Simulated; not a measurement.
**K8Sn7Sb8: nudged elastic band (part 1 of 4)**

System: K8Sn7Sb8 (defect cell, 23 atoms in the cell).
Method: DFT with PBE, PAW plane waves, no spin polarisation.

The structure derives from an entry of the Crystallography Open Database. Figures and captions count atoms from 1; the log counts them from 0 in places.

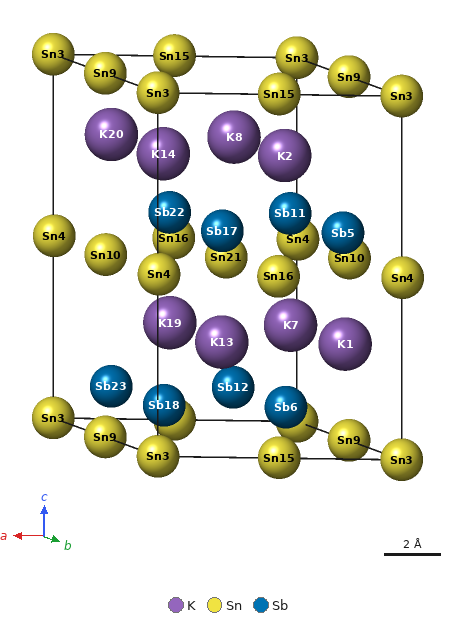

Fig. 1: The input geometry (spheres-only view of the reduced cell, seen at an oblique angle; atoms are numbered from 1 in the order of the input).

The input:
```yaml
crystal:
  lattice:
    - [4.3865, 7.59764, 0.0]
    - [-4.3865, 7.59764, 0.0]
    - [0.0, 0.0, 13.251262]
  atoms:
    - { symbol: K, position: [0.15698335, 0.17333332, 0.70139197] }
    - { symbol: K, position: [0.33549958, 0.33500301, 0.20161237] }
    - { symbol: Sn, position: [-0.00033918, -0.00093339, -0.00053244] }
    - { symbol: Sn, position: [-0.00474178, 0.00010237, 0.49880469] }
    - { symbol: Sb, position: [0.16901199, 0.16607269, 0.39450823] }
    - { symbol: Sb, position: [0.32813994, 0.34015751, 0.89403593] }
    - { symbol: K, position: [0.16808908, 0.66856314, 0.70180769] }
    - { symbol: K, position: [0.32920204, 0.83339179, 0.20351464] }
    - { symbol: Sn, position: [-7.8e-07, 0.50124181, -0.00078315] }
    - { symbol: Sn, position: [-0.00125761, 0.49989591, 0.49769978] }
    - { symbol: Sb, position: [0.17037068, 0.66701531, 0.39444923] }
    - { symbol: Sb, position: [0.33160352, 0.83618228, 0.89190049] }
    - { symbol: K, position: [0.66670036, 0.16514234, 0.6998403] }
    - { symbol: K, position: [0.83412333, 0.33379473, 0.20131258] }
    - { symbol: Sn, position: [0.50091968, 0.00197781, -0.00116875] }
    - { symbol: Sn, position: [0.50547978, -0.00158485, 0.4998831] }
    - { symbol: Sb, position: [0.66600927, 0.1613442, 0.39353908] }
    - { symbol: Sb, position: [0.83048521, 0.33401035, 0.89291758] }
    - { symbol: K, position: [0.66325457, 0.66886539, 0.69966905] }
    - { symbol: K, position: [0.83152455, 0.83533081, 0.20132378] }
    - { symbol: Sn, position: [0.50578792, 0.49668893, 0.49967069] }
    - { symbol: Sb, position: [0.66619828, 0.66399615, 0.39592426] }
    - { symbol: Sb, position: [0.83259347, 0.83447641, 0.89378208] }
kpoints:
  mp_grid: { grid: [2, 2, 1] }
magnetization:
  spin_polarized: false
scf:
  occupations: { method: fermi_dirac, width: 0.05 }
hamiltonian:
  pseudopotentials: { kind: paw }
  xc: pbe
basis:
  ecutwfc: 420
neb:
  images: 5
  relax_end_points: true
  climbing: true
  f_tol: 0.1
  max_iterations: 40
  order_check: false
  final_atoms:
    - { symbol: K, position: [0.15698335, 0.17333332, 0.70139197] }
    - { symbol: K, position: [0.33549958, 0.33500301, 0.20161237] }
    - { symbol: Sn, position: [-0.00033918, -0.00093339, -0.00053244] }
    - { symbol: Sn, position: [-0.00474178, 0.00010237, 0.49880469] }
    - { symbol: Sb, position: [0.16901199, 0.16607269, 0.39450823] }
    - { symbol: Sb, position: [0.32813994, 0.34015751, 0.89403593] }
    - { symbol: K, position: [0.16808908, 0.66856314, 0.70180769] }
    - { symbol: K, position: [0.32920204, 0.83339179, 0.20351464] }
    - { symbol: Sn, position: [-7.8e-07, 0.50124181, -0.00078315] }
    - { symbol: Sn, position: [-0.00125761, 0.49989591, 0.49769978] }
    - { symbol: Sb, position: [0.17037068, 0.66701531, 0.39444923] }
    - { symbol: Sb, position: [0.33160352, 0.83618228, 0.89190049] }
    - { symbol: K, position: [0.66670036, 0.16514234, 0.6998403] }
    - { symbol: K, position: [0.83412333, 0.33379473, 0.20131258] }
    - { symbol: Sn, position: [0.50261094, 0.49743837, 0.00205845] }
    - { symbol: Sn, position: [0.50547978, -0.00158485, 0.4998831] }
    - { symbol: Sb, position: [0.66600927, 0.1613442, 0.39353908] }
    - { symbol: Sb, position: [0.83048521, 0.33401035, 0.89291758] }
    - { symbol: K, position: [0.66325457, 0.66886539, 0.69966905] }
    - { symbol: K, position: [0.83152455, 0.83533081, 0.20132378] }
    - { symbol: Sn, position: [0.50578792, 0.49668893, 0.49967069] }
    - { symbol: Sb, position: [0.66619828, 0.66399615, 0.39592426] }
    - { symbol: Sb, position: [0.83259347, 0.83447641, 0.89378208] }
```

Launched with:
```bash
dft run input.yaml --threads 4 --pin off --max-ram 8192MiB --backend cpu --events-out ev --progress --plain --runs-dir out
```

Output:
```
Warning: neb: disabling space-group detection — the band's intermediate images generally break the endpoint symmetry, so no spatial operation reduces the k-mesh or symmetrises the density, except that a semilocal band can use its path's symmetry ahead of convergence; time reversal is kept, so that k and −k are solved as one point where they differ and the mesh holds both, and exact exchange and, on two spinor components, a DFT+U term hold to it where the run has them: on two components no moment then forms, and a state that bears one, which a typed moment (crystal.atoms[].spin; refused beside efield: under a hybrid functional) reaches, can lie lower, under hf by electronvolts; crystal.symmetry.detect: false (a key that needs symmetry detection or time reversal refuses this as the deck is read) with time_reversal: false beside it drops time reversal too
Engine: dft, aarch64-unknown-linux-gnu
Pseudopotentials: kind: paw
Pseudopotential: K, paw, valence charge 9, recommended cutoff 420 eV (normal), K.paw
Pseudopotential: Sn, paw, valence charge 14, recommended cutoff 420 eV (normal), Sn.paw
Pseudopotential: Sb, paw, valence charge 15, recommended cutoff 420 eV (normal), Sb.paw
Functional definition: PBE
  parameter kappa = 0.804
  parameter beta = 0.06672455060314922
  exchange = pbe_x(kappa = kappa, mu = beta*pi^2/3)
  correlation = pbe_c(beta = beta)
parallel-image band execution: 4 concurrent image workers
NEB image 0
Crystal: 23 atoms, lattice volume = 883.251 Å³
Basis set: ecut = 420 eV, 17295 PW (Γ), exchange–correlation on 120×120×180 points (8 copies of the dense FFT grid, shifted against one another)
Bands: 174, of which v1, the nominal top of the filled ones, is band 145 counted from 1 (144 counted from 0)
Symmetry: 1 space group operations
k-points: 4
Non-local potential: K, projectors of the file, l = 0: 3, l = 1: 2, l = 2: 2
Non-local potential: Sn, projectors of the file, l = 0: 2, l = 1: 2, l = 2: 2, l = 3: 2
Non-local potential: Sb, projectors of the file, l = 0: 2, l = 1: 2, l = 2: 2, l = 3: 2
PAW form: soft (Blöchl's): semilocal exchange-correlation on the pseudo side does not see the compensation charge
PAW one-centre angular grid: K, 110 points (default); XC on 64 Gauss nodes
PAW one-centre angular grid: Sn, 590 points (default); XC on 64 Gauss nodes
PAW one-centre angular grid: Sb, 590 points (default); XC on 64 Gauss nodes
Initial density: superposition of atomic densities (neutral atoms: chi_scale 0, normalization atom), corrected by the library's trained network
Initial wavefunctions: pseudopotential atomic-orbital guess
Functional: x = pbe(κ = 0.804, μ = 0.2195149727645171), c = pbe(β = 0.06672455060314922)
SCF iter   1: F=—  HF=-106353.752909 eV  |F-HF|=—  |Δ(HF+E_count)|=         —  Δρ=1.68e-3  dr2=1.24e-1  ethr=1.77e-3  ⟨swp⟩=6.2  Hψ=2596  notcnv=0  defer=46
preconditioner: auto → LDOS  [insulator: Δε(μ)=0.334 eV  Ē_g=6.660 eV  σ=0.050 eV  W_gap=0.64  n_scr=182 (ndim 8)  ℏωp=10.9 eV  f_vac=0.093  D(μ)=6.73/eV (n_scr^D=22)  ε∞_Penn≈3.7  β→1.0]
SCF iter   2: F=—  HF=-106353.762215 eV  |F-HF|=—  |Δ(HF+E_count)|=   9.31e-3  Δρ=1.64e-3  dr2=1.16e-1  ethr=4.29e-5  ⟨swp⟩=3.0  Hψ=1215  notcnv=0  defer=59
SCF iter   3: F=—  HF=-106353.737147 eV  |F-HF|=—  |Δ(HF+E_count)|=   2.51e-2  Δρ=5.09e-4  dr2=8.64e-3  ethr=4.01e-5  ⟨swp⟩=2.8  Hψ=1005  notcnv=0  defer=59
SCF iter   4: F=—  HF=-106353.735925 eV  |F-HF|=—  |Δ(HF+E_count)|=   1.22e-3  Δρ=2.31e-4  dr2=1.35e-3  ethr=2.98e-6  ⟨swp⟩=2.0  Hψ=1071  notcnv=0  defer=59
SCF iter   5: F=—  HF=-106353.735708 eV  |F-HF|=—  |Δ(HF+E_count)|=   2.17e-4  Δρ=1.10e-4  dr2=3.56e-4  ethr=4.66e-7  ⟨swp⟩=2.0  Hψ=1091  notcnv=0  defer=59
SCF iter   6: F=—  HF=-106353.735657 eV  |F-HF|=—  |Δ(HF+E_count)|=   5.02e-5  Δρ=5.86e-5  dr2=1.16e-4  ethr=1.23e-7  ⟨swp⟩=2.0  Hψ=1189  notcnv=0  defer=59
SCF iter   7: F=—  HF=-106353.735654 eV  |F-HF|=—  |Δ(HF+E_count)|=   3.32e-6  Δρ=2.63e-5  dr2=1.29e-5  ethr=4.01e-8  ⟨swp⟩=2.0  Hψ=749  notcnv=0  defer=59
SCF iter   8: F=—  HF=-106353.735879 eV  |F-HF|=—  |Δ(HF+E_count)|=   2.24e-4  Δρ=1.47e-5  dr2=9.17e-6  ethr=4.46e-9  ⟨swp⟩=2.5  Hψ=1033  notcnv=0  defer=59
SCF iter   9: F=—  HF=-106353.735879 eV  |F-HF|=—  |Δ(HF+E_count)|=   1.30e-7  Δρ=5.79e-6  dr2=4.86e-7  ethr=3.16e-9  ⟨swp⟩=2.0  Hψ=740  notcnv=0  defer=59
SCF iter  10: F=-106353.735879 eV  HF=-106353.735879 eV  |F-HF|=3.15e-8  |Δ(HF+E_count)|=   3.42e-7  Δρ=2.47e-6  dr2=8.13e-8  ethr=3.45e-11  ⟨swp⟩=3.0  Hψ=2588  notcnv=0
SCF 1 converged in 10 iterations: F = -106353.735879 eV  dr2 = 8.13e-8
  greatest PAW one-centre occupation: 0.996 electrons in one spin orbital (limit 2), on the Sb atom at site 17 (counted from 0), in its partial waves of l = 2
NSCF: frozen V_eff on 4 k-points
NEB image 6
SCF iter   1: F=—  HF=-106353.752450 eV  |F-HF|=—  |Δ(HF+E_count)|=         —  Δρ=1.63e-3  dr2=1.10e-1  ethr=1.77e-3  ⟨swp⟩=6.2  Hψ=2596  notcnv=0  defer=48
preconditioner: auto → LDOS  [insulator: Δε(μ)=0.333 eV  Ē_g=6.658 eV  σ=0.050 eV  W_gap=0.60  n_scr=182 (ndim 8)  ℏωp=10.9 eV  f_vac=0.093  D(μ)=6.67/eV (n_scr^D=22)  ε∞_Penn≈3.7  β→1.0]
SCF iter   2: F=—  HF=-106353.765474 eV  |F-HF|=—  |Δ(HF+E_count)|=   1.30e-2  Δρ=1.66e-3  dr2=1.16e-1  ethr=3.80e-5  ⟨swp⟩=3.0  Hψ=1279  notcnv=0  defer=59
SCF iter   3: F=—  HF=-106353.742804 eV  |F-HF|=—  |Δ(HF+E_count)|=   2.27e-2  Δρ=7.07e-4  dr2=1.89e-2  ethr=3.80e-5  ⟨swp⟩=3.0  Hψ=1151  notcnv=0  defer=59
SCF iter   4: F=—  HF=-106353.739378 eV  |F-HF|=—  |Δ(HF+E_count)|=   3.43e-3  Δρ=2.73e-4  dr2=4.44e-3  ethr=6.51e-6  ⟨swp⟩=2.0  Hψ=886  notcnv=0  defer=59
SCF iter   5: F=—  HF=-106353.738898 eV  |F-HF|=—  |Δ(HF+E_count)|=   4.80e-4  Δρ=1.55e-4  dr2=2.01e-3  ethr=1.53e-6  ⟨swp⟩=2.2  Hψ=880  notcnv=0  defer=59
SCF iter   6: F=—  HF=-106353.738681 eV  |F-HF|=—  |Δ(HF+E_count)|=   2.17e-4  Δρ=7.65e-5  dr2=1.88e-4  ethr=6.92e-7  ⟨swp⟩=2.0  Hψ=714  notcnv=0  defer=59
SCF iter   7: F=—  HF=-106353.738677 eV  |F-HF|=—  |Δ(HF+E_count)|=   3.89e-6  Δρ=3.57e-5  dr2=3.79e-5  ethr=6.47e-8  ⟨swp⟩=2.0  Hψ=750  notcnv=0  defer=59
SCF iter   8: F=—  HF=-106353.738894 eV  |F-HF|=—  |Δ(HF+E_count)|=   2.17e-4  Δρ=1.65e-5  dr2=4.52e-6  ethr=1.31e-8  ⟨swp⟩=2.0  Hψ=819  notcnv=0  defer=59
SCF iter   9: F=—  HF=-106353.738896 eV  |F-HF|=—  |Δ(HF+E_count)|=   1.83e-6  Δρ=5.83e-6  dr2=4.83e-7  ethr=1.56e-9  ⟨swp⟩=2.0  Hψ=1086  notcnv=0  defer=59
SCF iter  10: F=-106353.738896 eV  HF=-106353.738896 eV  |F-HF|=1.18e-8  |Δ(HF+E_count)|=   3.20e-7  Δρ=2.06e-6  dr2=6.63e-8  ethr=3.45e-11  ⟨swp⟩=3.0  Hψ=2625  notcnv=0
SCF 2 converged in 10 iterations: F = -106353.738896 eV  dr2 = 6.63e-8
[... from here on the iterations of each SCF are left out, up to the last one ...]
NSCF: frozen V_eff on 4 k-points
NEB end point (image 0): max|allowed force component| = 6.430e-1 eV/Å (the criterion of neb.relax_end_points is 2.000e-2)
NEB end point (image 6): max|allowed force component| = 6.410e-1 eV/Å (the criterion of neb.relax_end_points is 2.000e-2)
NEB image 0, for its relaxation
Initial density: handed on by an earlier stage of this run
Initial wavefunctions: those handed on with the density
preconditioner: auto → LDOS  [insulator: Δε(μ)=0.205 eV  Ē_g=6.682 eV  σ=0.050 eV  W_gap=0.61  n_scr=182 (ndim 8)  ℏωp=10.9 eV  f_vac=0.090  D(μ)=7.08/eV (n_scr^D=22)  ε∞_Penn≈3.7  β→1.0]
SCF 3 converged in 2 iterations: F = -106353.735879 eV  dr2 = 9.38e-8
NEB image 0, for its relaxation
preconditioner: auto → LDOS  [insulator: Δε(μ)=0.209 eV  Ē_g=6.567 eV  σ=0.050 eV  W_gap=0.62  n_scr=182 (ndim 8)  ℏωp=10.9 eV  f_vac=0.084  D(μ)=7.10/eV (n_scr^D=22)  ε∞_Penn≈3.8  β→1.0]
SCF 4 converged in 10 iterations: F = -106353.807279 eV  dr2 = 7.98e-8
NEB image 0, for its relaxation
preconditioner: auto → LDOS  [insulator: Δε(μ)=0.188 eV  Ē_g=6.612 eV  σ=0.050 eV  W_gap=0.61  n_scr=182 (ndim 8)  ℏωp=10.9 eV  f_vac=0.087  D(μ)=7.26/eV (n_scr^D=22)  ε∞_Penn≈3.7  β→1.0]
SCF 5 converged in 10 iterations: F = -106353.885235 eV  dr2 = 2.05e-8
NEB image 0, for its relaxation
preconditioner: auto → LDOS  [insulator: Δε(μ)=0.157 eV  Ē_g=6.615 eV  σ=0.050 eV  W_gap=0.56  n_scr=182 (ndim 8)  ℏωp=10.9 eV  f_vac=0.086  D(μ)=7.70/eV (n_scr^D=22)  ε∞_Penn≈3.7  β→1.0]
SCF 6 converged in 8 iterations: F = -106353.892506 eV  dr2 = 9.71e-8
NEB image 0, for its relaxation
preconditioner: auto → LDOS  [metal: Δε(μ)=0.125 eV  Ē_g=6.615 eV  σ=0.050 eV  W_gap=0.50  n_scr=182 (ndim 8)  ℏωp=10.9 eV  f_vac=0.086  D(μ)=8.32/eV (n_scr^D=34)  β→1.0]
SCF 7 converged in 9 iterations: F = -106353.896705 eV  dr2 = 6.34e-8
NEB image 0
preconditioner: auto → LDOS  [insulator: Δε(μ)=0.148 eV  Ē_g=6.615 eV  σ=0.050 eV  W_gap=0.55  n_scr=182 (ndim 8)  ℏωp=10.9 eV  f_vac=0.085  D(μ)=7.88/eV (n_scr^D=34)  ε∞_Penn≈3.7  β→1.0]
SCF 8 converged in 2 iterations: F = -106353.896705 eV  dr2 = 6.58e-8
NSCF: frozen V_eff on 4 k-points
NEB end point (image 0): relaxed in 39 SCF iterations, 0.160826 eV lower, largest move of an atom 0.155 Å; not tested for a saddle point
NEB image 6, for its relaxation
preconditioner: auto → LDOS  [insulator: Δε(μ)=0.222 eV  Ē_g=6.680 eV  σ=0.050 eV  W_gap=0.59  n_scr=182 (ndim 8)  ℏωp=10.9 eV  f_vac=0.091  D(μ)=6.90/eV (n_scr^D=22)  ε∞_Penn≈3.7  β→1.0]
SCF 9 converged in 3 iterations: F = -106353.738896 eV  dr2 = 4.68e-8
NEB image 6, for its relaxation
preconditioner: auto → LDOS  [insulator: Δε(μ)=0.207 eV  Ē_g=6.570 eV  σ=0.050 eV  W_gap=0.60  n_scr=182 (ndim 8)  ℏωp=10.9 eV  f_vac=0.084  D(μ)=7.08/eV (n_scr^D=22)  ε∞_Penn≈3.7  β→1.0]
SCF 10 converged in 11 iterations: F = -106353.810382 eV  dr2 = 3.43e-8
NEB image 6, for its relaxation
preconditioner: auto → LDOS  [insulator: Δε(μ)=0.188 eV  Ē_g=6.612 eV  σ=0.050 eV  W_gap=0.60  n_scr=182 (ndim 8)  ℏωp=10.9 eV  f_vac=0.087  D(μ)=7.24/eV (n_scr^D=22)  ε∞_Penn≈3.7  β→1.0]
SCF 11 converged in 10 iterations: F = -106353.885492 eV  dr2 = 1.83e-8
NEB image 6, for its relaxation
preconditioner: auto → LDOS  [insulator: Δε(μ)=0.141 eV  Ē_g=6.615 eV  σ=0.050 eV  W_gap=0.54  n_scr=182 (ndim 8)  ℏωp=10.9 eV  f_vac=0.086  D(μ)=7.99/eV (n_scr^D=34)  ε∞_Penn≈3.7  β→1.0]
SCF 12 converged in 9 iterations: F = -106353.895057 eV  dr2 = 3.44e-8
NEB image 6, for its relaxation
preconditioner: auto → LDOS  [insulator: Δε(μ)=0.129 eV  Ē_g=6.615 eV  σ=0.050 eV  W_gap=0.51  n_scr=182 (ndim 8)  ℏωp=10.9 eV  f_vac=0.086  D(μ)=8.30/eV (n_scr^D=34)  ε∞_Penn≈3.7  β→1.0]
SCF 13 converged in 8 iterations: F = -106353.896797 eV  dr2 = 8.21e-8
NEB image 6
preconditioner: auto → LDOS  [insulator: Δε(μ)=0.146 eV  Ē_g=6.616 eV  σ=0.050 eV  W_gap=0.55  n_scr=182 (ndim 8)  ℏωp=10.9 eV  f_vac=0.086  D(μ)=7.94/eV (n_scr^D=34)  ε∞_Penn≈3.7  β→1.0]
SCF 14 converged in 2 iterations: F = -106353.896797 eV  dr2 = 3.87e-8
NSCF: frozen V_eff on 4 k-points
NEB end point (image 6): relaxed in 41 SCF iterations, 0.157901 eV lower, largest move of an atom 0.177 Å; not tested for a saddle point
NEB image 1
preconditioner: auto → LDOS  [insulator: Δε(μ)=0.196 eV  Ē_g=6.607 eV  σ=0.050 eV  W_gap=0.75  n_scr=182 (ndim 8)  ℏωp=10.9 eV  f_vac=0.090  D(μ)=2.99/eV (n_scr^D=2)  ε∞_Penn≈3.7  β→1.0]
SCF 15 converged in 10 iterations: F = -106352.370374 eV  dr2 = 1.82e-8
NEB image 2
preconditioner: auto → LDOS  [metal: Δε(μ)=0.051 eV  Ē_g=6.626 eV  σ=0.050 eV  W_gap=0.25  n_scr=182 (ndim 8)  ℏωp=10.9 eV  f_vac=0.092  D(μ)=5.82/eV (n_scr^D=22)  β→1.0]
SCF 16 converged in 11 iterations: F = -106346.182289 eV  dr2 = 3.19e-8
NEB image 3
preconditioner: auto → LDOS  [insulator: Δε(μ)=0.165 eV  Ē_g=6.432 eV  σ=0.050 eV  W_gap=0.66  n_scr=182 (ndim 8)  ℏωp=10.7 eV  f_vac=0.093  D(μ)=3.99/eV (n_scr^D=8)  ε∞_Penn≈3.8  β→1.0]
SCF 17 converged in 10 iterations: F = -106340.565086 eV  dr2 = 7.14e-8
NEB image 4
preconditioner: auto → LDOS  [metal: Δε(μ)=0.051 eV  Ē_g=6.627 eV  σ=0.050 eV  W_gap=0.25  n_scr=182 (ndim 8)  ℏωp=10.9 eV  f_vac=0.092  D(μ)=5.83/eV (n_scr^D=22)  β→1.0]
SCF 18 converged in 11 iterations: F = -106346.180141 eV  dr2 = 3.22e-8
NEB image 5
preconditioner: auto → LDOS  [insulator: Δε(μ)=0.202 eV  Ē_g=6.608 eV  σ=0.050 eV  W_gap=0.76  n_scr=182 (ndim 8)  ℏωp=10.9 eV  f_vac=0.090  D(μ)=2.90/eV (n_scr^D=2)  ε∞_Penn≈3.7  β→1.0]
SCF 19 converged in 10 iterations: F = -106352.369792 eV  dr2 = 1.71e-8
NEB iter   1: max|band force component| = 3.358e1 eV/Å  barrier→ = 13.3316 eV  barrier← = 13.3317 eV  Δτ_max = 0.2000 Å  (76 SCF iters)
NEB image 1
preconditioner: auto → LDOS  [metal: Δε(μ)=0.096 eV  Ē_g=6.612 eV  σ=0.050 eV  W_gap=0.45  n_scr=182 (ndim 8)  ℏωp=10.9 eV  f_vac=0.087  D(μ)=4.68/eV (n_scr^D=22)  β→1.0]
SCF 20 converged in 10 iterations: F = -106353.271810 eV  dr2 = 3.47e-8
NEB image 2
preconditioner: auto → LDOS  [insulator: Δε(μ)=0.196 eV  Ē_g=6.622 eV  σ=0.050 eV  W_gap=0.75  n_scr=182 (ndim 8)  ℏωp=10.9 eV  f_vac=0.090  D(μ)=3.47/eV (n_scr^D=8)  ε∞_Penn≈3.7  β→1.0]
SCF 21 converged in 10 iterations: F = -106350.898686 eV  dr2 = 3.60e-8
NEB image 3
preconditioner: auto → LDOS  [insulator: Δε(μ)=0.191 eV  Ē_g=6.595 eV  σ=0.050 eV  W_gap=0.60  n_scr=182 (ndim 8)  ℏωp=10.9 eV  f_vac=0.089  D(μ)=7.45/eV (n_scr^D=22)  ε∞_Penn≈3.7  β→1.0]
SCF 22 converged in 13 iterations: F = -106350.059985 eV  dr2 = 1.25e-8
NEB image 4
preconditioner: auto → LDOS  [insulator: Δε(μ)=0.211 eV  Ē_g=6.614 eV  σ=0.050 eV  W_gap=0.78  n_scr=182 (ndim 8)  ℏωp=10.9 eV  f_vac=0.089  D(μ)=2.92/eV (n_scr^D=2)  ε∞_Penn≈3.7  β→1.0]
SCF 23 converged in 10 iterations: F = -106351.049599 eV  dr2 = 5.09e-8
NEB image 5
preconditioner: auto → LDOS  [metal: Δε(μ)=0.096 eV  Ē_g=6.610 eV  σ=0.050 eV  W_gap=0.45  n_scr=182 (ndim 8)  ℏωp=10.9 eV  f_vac=0.087  D(μ)=4.65/eV (n_scr^D=22)  β→1.0]
SCF 24 converged in 10 iterations: F = -106353.282620 eV  dr2 = 2.05e-8
NEB iter   2: max|band force component| = 7.914e0 eV/Å  barrier→ = 3.8367 eV  barrier← = 3.8368 eV  Δτ_max = 0.1995 Å  (53 SCF iters)
[... from here on the SCF iterations and repeated set-up lines of each step are left out, up to the last step ...]
NEB image 1
SCF 25 converged in 10 iterations: F = -106353.515732 eV  dr2 = 5.77e-8
NEB image 2
SCF 26 converged in 9 iterations: F = -106352.088528 eV  dr2 = 6.90e-8
NEB image 3
SCF 27 converged in 10 iterations: F = -106351.608723 eV  dr2 = 5.35e-8
NEB image 4
SCF 28 converged in 9 iterations: F = -106352.144285 eV  dr2 = 8.11e-8
NEB image 5
SCF 29 converged in 10 iterations: F = -106353.522660 eV  dr2 = 5.49e-8
NEB iter   3: max|band force component| = 4.876e0 eV/Å  barrier→ = 2.2880 eV  barrier← = 2.2881 eV  Δτ_max = 0.2000 Å  (48 SCF iters)
NEB image 1
SCF 30 converged in 11 iterations: F = -106353.655772 eV  dr2 = 3.62e-8
NEB image 2
SCF 31 converged in 10 iterations: F = -106352.824815 eV  dr2 = 5.86e-8
NEB image 3
SCF 32 converged in 11 iterations: F = -106352.786927 eV  dr2 = 6.56e-8
NEB image 4
SCF 33 converged in 10 iterations: F = -106352.832243 eV  dr2 = 6.63e-8
NEB image 5
SCF 34 converged in 11 iterations: F = -106353.640421 eV  dr2 = 7.39e-8
NEB iter   4: max|band force component| = 1.837e0 eV/Å  barrier→ = 1.1098 eV  barrier← = 1.1099 eV  Δτ_max = 0.1977 Å  (53 SCF iters)
NEB image 1
SCF 35 converged in 12 iterations: F = -106353.663606 eV  dr2 = 4.22e-8
```

Run time: the run behind this (23 atoms in its input) took 28 min (wall time) on 4 threads of Arm Neoverse V1, with a peak memory of 5.2 GiB. The host was shared, and the program was a development build.
